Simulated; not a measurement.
```cif
data_structure
_symmetry_space_group_name_H-M 'P 1'
_symmetry_Int_Tables_number 1
_cell_length_a 6.0110
_cell_length_b 6.0110
_cell_length_c 6.0110
_cell_angle_alpha 90.000
_cell_angle_beta 90.000
_cell_angle_gamma 90.000
_cell_volume 217.19
loop_
_atom_site_label
_atom_site_type_symbol
_atom_site_fract_x
_atom_site_fract_y
_atom_site_fract_z
_atom_site_occupancy
Al1 Al 0.36870 0.08955 0.21183 1
Al2 Al 0.61976 0.59943 0.17476 1
Gd1 Gd 0.03390 0.90905 0.80071 1
Gd2 Gd 0.59370 0.34535 0.69541 1
O1 O 0.74095 0.55752 0.43694 1
O2 O 0.39916 0.79534 0.18615 1
O3 O 0.83433 0.65128 0.97625 1
O4 O 0.11733 0.12697 0.05849 1
O5 O 0.32832 0.19737 0.48434 1
O6 O 0.79799 0.08049 0.63698 1
O7 O 0.51463 0.33149 0.07856 1
Sr1 Sr 0.08847 0.47641 0.25817 1
```

Not relaxed (largest force 0.4 eV/Å); spin-polarised.

Method: DFT PBE, scalar-relativistic, plane waves, PAW.

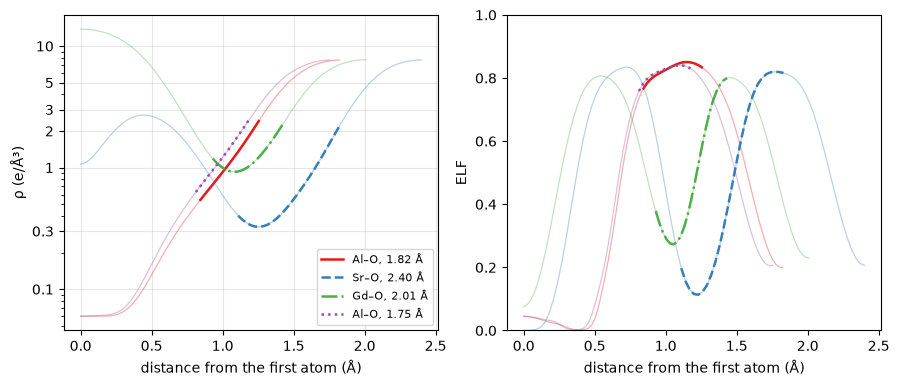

SrGd2Al2O7 (amorphous cell). Valence pseudo-density and ELF along straight lines between neighbouring atoms. Thin, pale parts lie inside the atomic spheres.

In a PAW calculation such maps are meaningful between the atoms, not at the nuclei.

> Compare the contacts.

Al–O (1.82 Å): the density is about 0.68 e/Å³ at the midpoint; the ELF peaks at about 0.85 in the valence shell of O, 0.7 Å from its nucleus, and is about 0.80 at the midpoint.
Sr–O (2.40 Å): ρ is about 0.34 e/Å³ halfway; the ELF peaks at about 0.80 in the valence shell of O, 0.6 Å from its nucleus, and drops to about 0.10 between the two atoms: a largely ionic contact.
Gd–O (2.01 Å): the density is about 0.99 e/Å³ at the midpoint; the ELF peaks at about 0.80 in the valence shell of O, 0.6 Å from its nucleus, and drops to about 0.25 between the two atoms; no localised pair shows between them.
Al–O (1.75 Å): ρ at the midpoint is about 0.79 e/Å³; the ELF peaks at about 0.85 in the valence shell of O, 0.7 Å from its nucleus, and is about 0.80 at the midpoint.

A run of the PBE single point behind this (12 atoms in its input) needed 36 s (wall time) on 8 threads of AMD EPYC 7R43 (Zen 3), with a peak memory of 1.3 GiB. Launch command: `dft run input.yaml --threads 8 --pin off --max-ram 14336MiB --backend cpu --events-out ev --progress --plain --runs-dir out`. The host was shared with other jobs. The program was a development build.
